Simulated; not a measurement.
# Geometry relaxation, with input and output: YPO4 (part 1 of 3)

- system: YPO4 (I4₁/amd, 12 atoms in the cell)
- method: DFT, PBE, plane waves, PAW, no spin polarisation

The structure derives from an entry of the Crystallography Open Database.

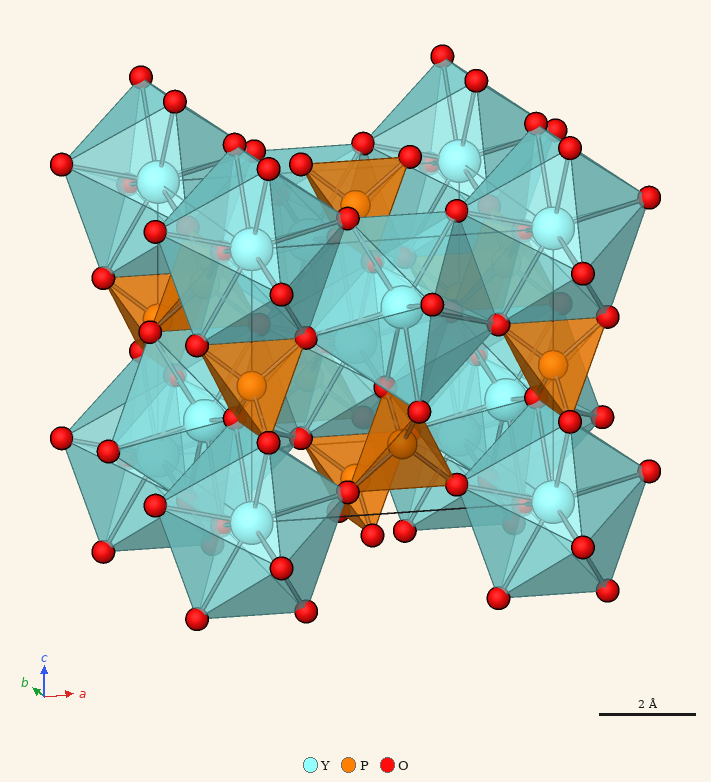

**Figure 1.** The input geometry (polyhedral view of the cell 2 times as large as that of the calculation, set on its symmetry axes, seen slightly off an axis; polyhedra are completed across the faces of the cell).

## Input
```yaml
crystal:
  lattice:
    - [-3.3174338954, 3.3174338954, 2.951269944]
    - [3.3174338954, -3.3174338954, 2.951269944]
    - [3.3174338954, 3.3174338954, -2.951269944]
  atoms:
    - { symbol: "Y", position: [0.75, 0.25, 0.5] }
    - { symbol: "Y", position: [0.0, 0.0, 0.0] }
    - { symbol: P, position: [0.5, 0.5, 0.0] }
    - { symbol: P, position: [0.25, 0.75, 0.5] }
    - { symbol: O, position: [0.1565461544, 0.3375292934, 0.8190168611] }
    - { symbol: O, position: [0.0875292934, 0.7685124323, 0.6809831389] }
    - { symbol: O, position: [0.5185124323, 0.3375292934, 0.1809831389] }
    - { symbol: O, position: [0.0875292934, 0.4065461544, 0.3190168611] }
    - { symbol: O, position: [0.5934538456, 0.9124707066, 0.6809831389] }
    - { symbol: O, position: [0.6624707066, 0.8434538456, 0.1809831389] }
    - { symbol: O, position: [0.2314875677, 0.9124707066, 0.3190168611] }
    - { symbol: O, position: [0.6624707066, 0.4814875677, 0.8190168611] }
basis:
  ecutwfc: 240.0
kpoints:
  mp_grid: { grid: [6, 6, 6] }
hamiltonian:
  xc: pbe
scf:
  occupations: { method: fixed }
output:
  forces: true
  stress: true
  eigenvalues: true
relax:
  adjacent_minimum: "off"
  f_tol: 0.01
  max_steps: 30
  cell: { stress_tol: 0.1, fix: [volume] }
```

Command:
```bash
dft run input.yaml --threads 1 --pin off --max-ram 2560MiB --backend cpu --events-out ev --progress --plain --runs-dir out
```

## What the program printed
```
Warning: basis.ecutwfc = 240 eV is below the records' recommended 420 eV, and the density's cutoff is lower with it unless basis.ecutrho_ratio is high enough to keep the records' density cutoff: compare with a run at a higher cutoff
Engine: dft, x86_64-unknown-linux-gnu
Pseudopotentials: kind: paw
Pseudopotential: Y, paw, valence charge 11, recommended cutoff 420 eV (normal), Y.paw
Pseudopotential: P, paw, valence charge 5, recommended cutoff 420 eV (normal), P.paw
Pseudopotential: O, paw, valence charge 6, recommended cutoff 420 eV (normal), O.paw
Functional definition: PBE
  parameter kappa = 0.804
  parameter beta = 0.06672455060314922
  exchange = pbe_x(kappa = kappa, mu = beta*pi^2/3)
  correlation = pbe_c(beta = beta)
Crystal: 12 atoms, lattice volume = 129.919 Å³
Basis set: ecut = 240 eV, 1091 PW (Γ), exchange–correlation on 60×60×60 points (8 copies of the dense FFT grid, shifted against one another)
Bands: 52, of which v1, the nominal top of the filled ones, is band 40 counted from 1 (39 counted from 0)
Symmetry: 16 space group operations
Space group: I41/amd (ITA 141), of the structure as read, at distance tolerance 5.1e-5 Å
k-points: 30 of 216
Non-local potential: Y, projectors of the file, l = 0: 3, l = 1: 2, l = 2: 2, l = 3: 1
Non-local potential: P, projectors of the file, l = 0: 2, l = 1: 2, l = 2: 2
Non-local potential: O, projectors of the file, l = 0: 2, l = 1: 2, l = 2: 1
PAW form: soft (Blöchl's): semilocal exchange-correlation on the pseudo side does not see the compensation charge
PAW one-centre angular grid: Y, 590 points (default); XC on 64 Gauss nodes
PAW one-centre angular grid: P, 110 points (default); XC on 64 Gauss nodes
PAW one-centre angular grid: O, 110 points (default); XC on 64 Gauss nodes
Initial density: superposition of atomic densities (neutral atoms: chi_scale 0, normalization atom), corrected by the library's trained network
Initial wavefunctions: pseudopotential atomic-orbital guess
Functional: x = pbe(κ = 0.804, μ = 0.2195149727645171), c = pbe(β = 0.06672455060314922)
SCF iter   1: F=—  HF=-13743.879544 eV  |F-HF|=—  |Δ(HF+E_count)|=         —  Δρ=7.09e-2  dr2=2.08e0  ethr=1.77e-3  ⟨swp⟩=5.2  Hψ=6262  notcnv=0  defer=238
preconditioner: auto → Resta (q_TF=auto, 2.516 Å⁻¹)  ε∞=3.7  [insulator: Δε(μ)=6.036 eV  Ē_g=17.362 eV  n_scr=42 (ndim 8)  ℏωp=28.4 eV  f_vac=0.015  ε∞_Penn≈3.7]
SCF iter   2: F=—  HF=-13743.290220 eV  |F-HF|=—  |Δ(HF+E_count)|=   5.89e-1  Δρ=2.41e-2  dr2=1.72e-1  ethr=1.77e-3  ⟨swp⟩=2.2  Hψ=2802  notcnv=0  defer=282
SCF iter   3: F=—  HF=-13743.318061 eV  |F-HF|=—  |Δ(HF+E_count)|=   2.78e-2  Δρ=1.11e-2  dr2=3.80e-2  ethr=2.16e-4  ⟨swp⟩=2.5  Hψ=1605  notcnv=0  defer=298
SCF iter   4: F=—  HF=-13743.327310 eV  |F-HF|=—  |Δ(HF+E_count)|=   9.25e-3  Δρ=3.69e-4  dr2=9.15e-5  ethr=4.75e-5  ⟨swp⟩=2.8  Hψ=2198  notcnv=0  defer=300
SCF iter   5: F=—  HF=-13743.327312 eV  |F-HF|=—  |Δ(HF+E_count)|=   2.66e-6  Δρ=8.55e-5  dr2=6.41e-6  ethr=1.14e-7  ⟨swp⟩=2.8  Hψ=2888  notcnv=0  defer=296
SCF iter   6: F=—  HF=-13743.327312 eV  |F-HF|=—  |Δ(HF+E_count)|=   9.88e-8  Δρ=1.32e-5  dr2=1.18e-7  ethr=8.02e-9  ⟨swp⟩=2.1  Hψ=2620  notcnv=0  defer=296
SCF iter   7: F=-13743.327312 eV  HF=-13743.327312 eV  |F-HF|=9.17e-10  |Δ(HF+E_count)|=   9.36e-8  Δρ=2.65e-6  dr2=1.02e-8  ethr=1.25e-10  ⟨swp⟩=17.2  Hψ=8882  notcnv=0
SCF 1 converged in 7 iterations: F = -13743.327312 eV  dr2 = 1.02e-8
  greatest PAW one-centre occupation: 0.994 electrons in one spin orbital (limit 2), on the Y atom at site 1 (counted from 0), in its partial waves of l = 0
relax step   1: F+E_penalty+E_count = -13743.32731219 eV  Δ(F+E_penalty+E_count) = +0.000e0 eV  max|allowed force component| = 3.340e-1 eV/Å  Δτ_max = 0.0000 Å  P = +23.965 GPa  Ω = 129.919 Å³  fix = [volume]  reactions: volume +23.965 GPa  (7 SCF iters, dr2 threshold 1.00e-7 eV, accepted)
Initial density: handed on by an earlier stage of this run
Initial wavefunctions: those handed on with the density
iter 1 solved again at ethr=1.93e-6 eV; its pass at ethr=3.10e-3 eV (dr2=1.54e-3 eV) is discarded
SCF iter   1: F=—  HF=-13743.336244 eV  |F-HF|=—  |Δ(HF+E_count)|=         —  Δρ=1.30e-3  dr2=1.65e-3  ethr=1.93e-6  ⟨swp⟩=2.8  Hψ=5751  notcnv=0  defer=300
preconditioner: auto → Resta (q_TF=auto, 2.516 Å⁻¹)  ε∞=3.6  [insulator: Δε(μ)=6.433 eV  Ē_g=17.499 eV  n_scr=42 (ndim 8)  ℏωp=28.4 eV  f_vac=0.022  ε∞_Penn≈3.6]
SCF iter   2: F=—  HF=-13743.335929 eV  |F-HF|=—  |Δ(HF+E_count)|=   3.15e-4  Δρ=5.96e-4  dr2=2.59e-4  ethr=1.93e-6  ⟨swp⟩=2.3  Hψ=2116  notcnv=0  defer=290
SCF iter   3: F=—  HF=-13743.335854 eV  |F-HF|=—  |Δ(HF+E_count)|=   7.49e-5  Δρ=1.30e-4  dr2=1.08e-5  ethr=3.24e-7  ⟨swp⟩=2.0  Hψ=2111  notcnv=0  defer=284
SCF iter   4: F=-13743.335853 eV  HF=-13743.335854 eV  |F-HF|=2.28e-7  |Δ(HF+E_count)|=   7.65e-7  Δρ=3.78e-5  dr2=1.04e-6  ethr=1.50e-9  ⟨swp⟩=16.4  Hψ=10742  notcnv=0
SCF 2 converged in 4 iterations: F = -13743.335853 eV  dr2 = 1.04e-6
relax step   2: F+E_penalty+E_count = -13743.33585336 eV  Δ(F+E_penalty+E_count) = -8.541e-3 eV  max|allowed force component| = 1.774e-1 eV/Å  Δτ_max = 0.0036 Å  P = +23.582 GPa  Ω = 129.919 Å³  energy of the carried Pulay correction = -4.310e-14 eV  fix = [volume]  reactions: volume +23.582 GPa  (4 SCF iters, dr2 threshold 1.20e-6 eV, accepted)
iter 1 solved again at ethr=3.05e-6 eV; its pass at ethr=3.10e-3 eV (dr2=2.44e-3 eV) is discarded
SCF iter   1: F=—  HF=-13743.339450 eV  |F-HF|=—  |Δ(HF+E_count)|=         —  Δρ=1.71e-3  dr2=2.58e-3  ethr=3.05e-6  ⟨swp⟩=2.9  Hψ=5224  notcnv=0  defer=299
preconditioner: auto → Resta (q_TF=auto, 2.516 Å⁻¹)  ε∞=3.6  [insulator: Δε(μ)=6.447 eV  Ē_g=17.480 eV  n_scr=42 (ndim 8)  ℏωp=28.4 eV  f_vac=0.022  ε∞_Penn≈3.6]
SCF iter   2: F=—  HF=-13743.338983 eV  |F-HF|=—  |Δ(HF+E_count)|=   4.67e-4  Δρ=7.25e-4  dr2=3.28e-4  ethr=3.05e-6  ⟨swp⟩=2.6  Hψ=2203  notcnv=0  defer=295
SCF iter   3: F=—  HF=-13743.338945 eV  |F-HF|=—  |Δ(HF+E_count)|=   3.76e-5  Δρ=1.83e-4  dr2=1.34e-5  ethr=4.11e-7  ⟨swp⟩=2.0  Hψ=2110  notcnv=0  defer=289
SCF iter   4: F=—  HF=-13743.338950 eV  |F-HF|=—  |Δ(HF+E_count)|=   4.63e-6  Δρ=5.36e-5  dr2=1.31e-6  ethr=1.50e-9  ⟨swp⟩=16.6  Hψ=10836  notcnv=0
SCF iter   5: F=-13743.338951 eV  HF=-13743.338951 eV  |F-HF|=2.47e-8  |Δ(HF+E_count)|=   6.69e-7  Δρ=5.15e-6  dr2=3.70e-8  ethr=1.50e-9  ⟨swp⟩=5.1  Hψ=5499  notcnv=0
SCF 3 converged in 5 iterations: F = -13743.338951 eV  dr2 = 3.70e-8
relax step   3: F+E_penalty+E_count = -13743.33895072 eV  Δ(F+E_penalty+E_count) = -3.097e-3 eV  max|allowed force component| = 4.173e-2 eV/Å  Δτ_max = 0.0051 Å  P = +23.176 GPa  Ω = 129.919 Å³  energy of the carried Pulay correction = +2.298e-13 eV  fix = [volume]  reactions: volume +23.176 GPa  (5 SCF iters, dr2 threshold 1.20e-6 eV, accepted)
iter 1 solved again at ethr=1.31e-7 eV; its pass at ethr=3.10e-3 eV (dr2=1.05e-4 eV) is discarded
SCF iter   1: F=—  HF=-13743.339559 eV  |F-HF|=—  |Δ(HF+E_count)|=         —  Δρ=4.18e-4  dr2=1.17e-4  ethr=1.31e-7  ⟨swp⟩=2.3  Hψ=5547  notcnv=0  defer=294
preconditioner: auto → Resta (q_TF=auto, 2.516 Å⁻¹)  ε∞=3.6  [insulator: Δε(μ)=6.463 eV  Ē_g=17.495 eV  n_scr=42 (ndim 8)  ℏωp=28.4 eV  f_vac=0.021  ε∞_Penn≈3.6]
SCF iter   2: F=—  HF=-13743.339498 eV  |F-HF|=—  |Δ(HF+E_count)|=   6.00e-5  Δρ=1.89e-4  dr2=1.73e-5  ethr=1.31e-7  ⟨swp⟩=2.0  Hψ=2114  notcnv=0  defer=294
SCF iter   3: F=—  HF=-13743.339501 eV  |F-HF|=—  |Δ(HF+E_count)|=   2.67e-6  Δρ=4.94e-5  dr2=1.14e-6  ethr=2.16e-8  ⟨swp⟩=2.0  Hψ=2035  notcnv=0  defer=295
SCF iter   4: F=-13743.339501 eV  HF=-13743.339501 eV  |F-HF|=7.13e-9  |Δ(HF+E_count)|=   2.54e-7  Δρ=1.10e-5  dr2=7.80e-8  ethr=8.76e-10  ⟨swp⟩=13.7  Hψ=9275  notcnv=0
SCF 4 converged in 4 iterations: F = -13743.339501 eV  dr2 = 7.80e-8
relax step   4: F+E_penalty+E_count = -13743.33950142 eV  Δ(F+E_penalty+E_count) = -5.507e-4 eV  max|allowed force component| = 3.982e-3 eV/Å  Δτ_max = 0.0012 Å  P = +23.240 GPa  Ω = 129.919 Å³  energy of the carried Pulay correction = -1.437e-14 eV  fix = [volume]  reactions: volume +23.240 GPa  (4 SCF iters, dr2 threshold 7.01e-7 eV, accepted)
Initial wavefunctions: pseudopotential atomic-orbital guess (no wavefunctions were taken with the density)
iter 1 solved again at ethr=8.50e-7 eV; its pass at ethr=3.10e-3 eV (dr2=6.80e-4 eV) is discarded
SCF iter   1: F=—  HF=-13743.293095 eV  |F-HF|=—  |Δ(HF+E_count)|=         —  Δρ=2.28e-4  dr2=1.76e-5  ethr=8.50e-7  ⟨swp⟩=4.1  Hψ=9738  notcnv=0  defer=300
preconditioner: auto → Resta (q_TF=auto, 2.516 Å⁻¹)  ε∞=3.6  [insulator: Δε(μ)=6.459 eV  Ē_g=17.503 eV  n_scr=42 (ndim 8)  ℏωp=28.4 eV  f_vac=0.022  ε∞_Penn≈3.6]
SCF iter   2: F=—  HF=-13743.293051 eV  |F-HF|=—  |Δ(HF+E_count)|=   4.44e-5  Δρ=1.05e-4  dr2=3.11e-6  ethr=2.20e-8  ⟨swp⟩=2.1  Hψ=2138  notcnv=0  defer=297
SCF iter   3: F=—  HF=-13743.293055 eV  |F-HF|=—  |Δ(HF+E_count)|=   3.64e-6  Δρ=3.31e-5  dr2=3.24e-7  ethr=3.89e-9  ⟨swp⟩=2.5  Hψ=2596  notcnv=0  defer=293
SCF iter   4: F=—  HF=-13743.293055 eV  |F-HF|=—  |Δ(HF+E_count)|=   2.71e-7  Δρ=1.96e-6  dr2=4.06e-9  ethr=4.05e-10  ⟨swp⟩=2.1  Hψ=2177  notcnv=0  defer=290
SCF iter   5: F=-13743.293055 eV  HF=-13743.293055 eV  |F-HF|=2.84e-10  |Δ(HF+E_count)|=   3.90e-9  Δρ=5.40e-7  dr2=3.58e-10  ethr=1.00e-12  ⟨swp⟩=17.4  Hψ=9605  notcnv=0
SCF 5 converged in 5 iterations: F = -13743.293055 eV  dr2 = 3.58e-10
relax step   5: F+E_penalty+E_count = -13743.29305489 eV  Δ(F+E_penalty+E_count) = +4.645e-2 eV  max|allowed force component| = 3.355e-3 eV/Å  Δτ_max = 0.0000 Å  P = +23.109 GPa  Ω = 129.919 Å³  fix = [volume]  reactions: volume +23.109 GPa  stress off target by 6.41e-1 GPa on what of the cell is left free  SCF on the basis re-selected at this cell (its energy is not comparable with the rows above)  (5 SCF iters)
basis re-selected at this cell: Δ(F+E_penalty+E_count) = +4.645e-2 eV, ΔP = -0.130 GPa vs the last step (what re-selecting the basis moved, of the pressure what is left beyond the Pulay correction that the steps carried, after the strain that the cell walked since its last selection, with what the two solves' SCF thresholds leave and, on support functions, any second-order correction that the steps lacked; it is no measure of the basis error at this ecutwfc). This SCF's stress stands 6.41e-1 GPa from its target on what of the cell is left free (relax.cell.stress_tol is 1.00e-1 GPa) and its largest allowed force component is 3.35e-3 eV/Å (relax.f_tol is 1.00e-2 eV/Å): not within both, so this SCF does not close the relaxation
iter 1 solved again at ethr=3.20e-8 eV; its pass at ethr=3.10e-3 eV (dr2=2.56e-5 eV) is discarded
SCF iter   1: F=—  HF=-13743.293367 eV  |F-HF|=—  |Δ(HF+E_count)|=         —  Δρ=2.68e-4  dr2=3.30e-5  ethr=3.20e-8  ⟨swp⟩=3.1  Hψ=6083  notcnv=0  defer=293
preconditioner: auto → Resta (q_TF=auto, 2.516 Å⁻¹)  ε∞=3.6  [insulator: Δε(μ)=6.456 eV  Ē_g=17.490 eV  n_scr=42 (ndim 8)  ℏωp=28.4 eV  f_vac=0.021  ε∞_Penn≈3.6]
SCF iter   2: F=—  HF=-13743.293322 eV  |F-HF|=—  |Δ(HF+E_count)|=   4.53e-5  Δρ=1.43e-4  dr2=9.52e-6  ethr=3.20e-8  ⟨swp⟩=2.4  Hψ=2158  notcnv=0  defer=293
SCF iter   3: F=-13743.293323 eV  HF=-13743.293323 eV  |F-HF|=2.45e-7  |Δ(HF+E_count)|=   1.13e-6  Δρ=2.04e-5  dr2=3.80e-7  ethr=1.28e-9  ⟨swp⟩=11.7  Hψ=10254  notcnv=0
SCF 6 converged in 3 iterations: F = -13743.293323 eV  dr2 = 3.80e-7
relax step   6: F+E_penalty+E_count = -13743.29332285 eV  Δ(F+E_penalty+E_count) = -2.680e-4 eV  max|allowed force component| = 2.195e-3 eV/Å  Δτ_max = 0.0007 Å  P = +23.083 GPa  Ω = 129.919 Å³  energy of the carried Pulay correction = -1.120e-4 eV  fix = [volume]  reactions: volume +23.083 GPa  (3 SCF iters, dr2 threshold 1.03e-6 eV, accepted)
iter 1 solved again at ethr=9.33e-7 eV; its pass at ethr=3.10e-3 eV (dr2=7.47e-4 eV) is discarded
SCF iter   1: F=—  HF=-13743.309849 eV  |F-HF|=—  |Δ(HF+E_count)|=         —  Δρ=1.24e-4  dr2=4.05e-6  ethr=9.33e-7  ⟨swp⟩=4.1  Hψ=9680  notcnv=0  defer=300
preconditioner: auto → Resta (q_TF=auto, 2.516 Å⁻¹)  ε∞=3.6  [insulator: Δε(μ)=6.457 eV  Ē_g=17.502 eV  n_scr=42 (ndim 8)  ℏωp=28.4 eV  f_vac=0.021  ε∞_Penn≈3.6]
SCF iter   2: F=—  HF=-13743.309848 eV  |F-HF|=—  |Δ(HF+E_count)|=   1.30e-6  Δρ=5.93e-5  dr2=7.20e-7  ethr=5.06e-9  ⟨swp⟩=3.1  Hψ=2670  notcnv=0  defer=297
SCF iter   3: F=—  HF=-13743.309864 eV  |F-HF|=—  |Δ(HF+E_count)|=   1.57e-5  Δρ=1.55e-5  dr2=6.26e-8  ethr=9.00e-10  ⟨swp⟩=2.2  Hψ=2586  notcnv=0  defer=297
SCF iter   4: F=—  HF=-13743.309865 eV  |F-HF|=—  |Δ(HF+E_count)|=   9.37e-7  Δρ=1.18e-6  dr2=1.29e-9  ethr=7.83e-11  ⟨swp⟩=2.6  Hψ=2583  notcnv=0  defer=297
SCF iter   5: F=-13743.309865 eV  HF=-13743.309865 eV  |F-HF|=4.73e-11  |Δ(HF+E_count)|=   4.94e-9  Δρ=2.11e-7  dr2=5.87e-11  ethr=1.00e-12  ⟨swp⟩=16.4  Hψ=8796  notcnv=0
SCF 7 converged in 5 iterations: F = -13743.309865 eV  dr2 = 5.87e-11
relax step   7: F+E_penalty+E_count = -13743.30986478 eV  Δ(F+E_penalty+E_count) = -1.654e-2 eV  max|allowed force component| = 4.444e-3 eV/Å  Δτ_max = 0.0000 Å  P = +23.071 GPa  Ω = 129.919 Å³  fix = [volume]  reactions: volume +23.071 GPa  stress off target by 3.90e-1 GPa on what of the cell is left free  SCF on the basis re-selected at this cell (its energy is not comparable with the rows above)  (5 SCF iters)
basis re-selected at this cell: Δ(F+E_penalty+E_count) = -1.654e-2 eV, ΔP = -0.012 GPa vs the last step (what re-selecting the basis moved, of the pressure what is left beyond the Pulay correction that the steps carried, after the strain that the cell walked since its last selection, with what the two solves' SCF thresholds leave and, on support functions, any second-order correction that the steps lacked; it is no measure of the basis error at this ecutwfc). This SCF's stress stands 3.90e-1 GPa from its target on what of the cell is left free (relax.cell.stress_tol is 1.00e-1 GPa) and its largest allowed force component is 4.44e-3 eV/Å (relax.f_tol is 1.00e-2 eV/Å): not within both, so this SCF does not close the relaxation
Basis set: ecut = 240 eV, 1067 PW (Γ), exchange–correlation on 60×60×60 points (8 copies of the dense FFT grid, shifted against one another)
iter 1 solved again at ethr=1.03e-8 eV; its pass at ethr=3.10e-3 eV (dr2=8.25e-6 eV) is discarded
```

Time and hardware: the PBE fixed-volume relaxation behind this (12 atoms in its input) took 53 s (wall time) on one thread of AMD EPYC 7R13 (Zen 3), with a peak memory of 0.45 GiB. The host was shared, and the program was a development build.
